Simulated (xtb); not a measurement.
**SeO2 (selenium dioxide): GFN2-xTB**

Aim: a geometry optimisation of SeO2 (selenium dioxide). 

The calculation is run with xtb 6.7.1 later snapshot.

6 further runs of the same task are left out: 6 set aside as unsound or not needed.

**Experimental background.**

From NIST CCCBDB, for the gas: dipole moment 2.62 D.

How close the calculation comes is told below.

### Step 1. The system as given

SeO2: 3 atoms, total charge 0, spin state singlet. As SMILES, `O=[Se]=O`. The shape comes from GFN2-xTB, which is rough for such elements, and wasn't checked as a minimum. The run starts from this shape.

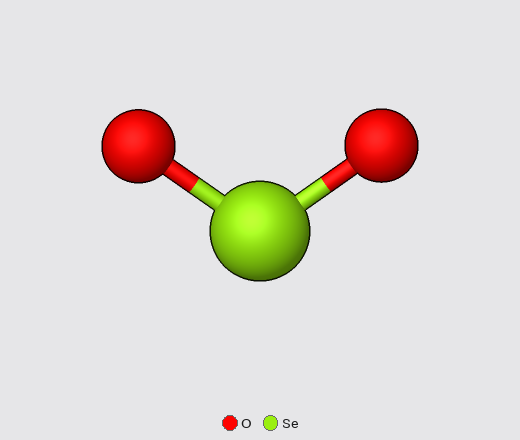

Viewed from a chosen angle; oxygen red, selenium green.

### Step 2. A geometry optimisation at GFN2-xTB

Contents of struc.xyz:

```xyz
3
start
O      0.45105    -1.23002     0.10140
Se    -0.53542    -0.07035    -0.27118
O      0.08437     1.30038     0.16978
```

The run is started by

```console
$ xtb -c 0 --opt vtight --gfn2 -- struc.xyz > struc.out
```

Log:

```text
* xtb version 6.7.1
[...]
          :  # basis functions                  18          :
[...]
          :  # electrons                        18          :
[...]
          :  Hamiltonian                  GFN2-xTB          :
[...]
          :  net charge                          0          :
          :  unpaired electrons                  0          :
[...]
   *** convergence criteria satisfied after 12 iterations ***
[...]
   *** GEOMETRY OPTIMIZATION CONVERGED AFTER 3 ITERATIONS ***
[...]
   *** convergence criteria satisfied after 3 iterations ***
[...]
         ::                     SUMMARY                     ::
         :::::::::::::::::::::::::::::::::::::::::::::::::::::
         :: total energy             -11.244987801660 Eh    ::
         :: gradient norm              0.000014551126 Eh/a0 ::
         :: HOMO-LUMO gap              2.495335584514 eV    ::
         ::.................................................::
         :: SCC energy               -11.271017593763 Eh    ::
         :: -> isotropic ES            0.055198566848 Eh    ::
         :: -> anisotropic ES          0.005906363595 Eh    ::
         :: -> anisotropic XC          0.000591120337 Eh    ::
         :: -> dispersion             -0.001305455741 Eh    ::
         :: repulsion energy           0.026029792103 Eh    ::
         :: add. restraining           0.000000000000 Eh    ::
         :: total charge               0.000000000000 e     ::
         :::::::::::::::::::::::::::::::::::::::::::::::::::::
[...]
         9        2.0000           -0.4697595             -12.7828 (HOMO)
        10                         -0.3780576             -10.2875 (LUMO)
[...]
     #   Z          covCN         q      C6AA      α(0)
     1   8          0.855    -0.332    20.378     6.052
     2  34          1.711     0.665   214.529    25.525
     3   8          0.855    -0.332    20.378     6.052
[...]
     #   Z sym  total        # sym  WBO       # sym  WBO       # sym  WBO
 ---------------------------------------------------------------------------
     1   8      2.243 --     2      1.955     3      0.288
     2  34      3.910 --     1      1.955     3      1.955
     3   8      2.243 --     2      1.955     1      0.288
 ---------------------------------------------------------------------------
[...]
molecular dipole:
                 x           y           z       tot (Debye)
 q only:       -1.009      -0.132      -0.511
   full:       -1.129      -0.148      -0.572       3.238
molecular quadrupole (traceless):
[...]
          | TOTAL ENERGY              -11.244987801660 Eh   |
          | GRADIENT NORM               0.000014551126 Eh/α |
          | HOMO-LUMO GAP               2.495335584514 eV   |
           -------------------------------------------------
[...]
```

Standard error:

```text
normal termination of xtb
```

It also wrote xtbopt.xyz:

```text
3
 energy: -11.244987801660 gnorm: 0.000014551126 xtb: 6.7.1
O            0.45098430651336       -1.23052549376393        0.10131776616482
Se          -0.53511187629927       -0.07023581753765       -0.27101667919170
O            0.08412756978591        1.30077131130158        0.16969891302688
```

It took 0.026 s on 1 thread of Arm Neoverse V1, shared host.

Steps, from the record of the run:

```
step  energy from the first frame kept (eV)
   0                                 0.0000
   1                                 0.0000
   2                                 0.0000
```

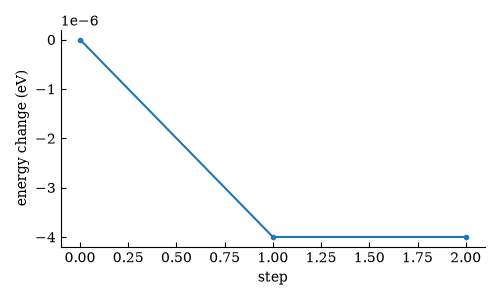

Energy along the run.

### Step 3. Summary of results

At GFN2-xTB:

```
                      quantity         value
       total energy at the end  -11.24499 Eh
                 dipole moment        3.24 D
                   HOMO energy     -12.78 eV
                   LUMO energy     -10.29 eV
                 HOMO–LUMO gap       2.50 eV
             dispersion energy  -3.43 kJ/mol
mean polarisability (D4 model)    37.6 bohr³
```

What this shows: At the final geometry: Bond lengths: O1–Se2 1.568 Å, Se2–O3 1.568 Å. Angles: O1–Se2–O3 109.4°. The optimisation took 3 steps and changed the energy by -0.000 eV. Mulliken charges run from -0.33 on O1 to +0.66 on Se2. Experiment gives 2.62 D for the dipole moment (NIST CCCBDB), so the computed value is 0.62 D (24 %) too high.
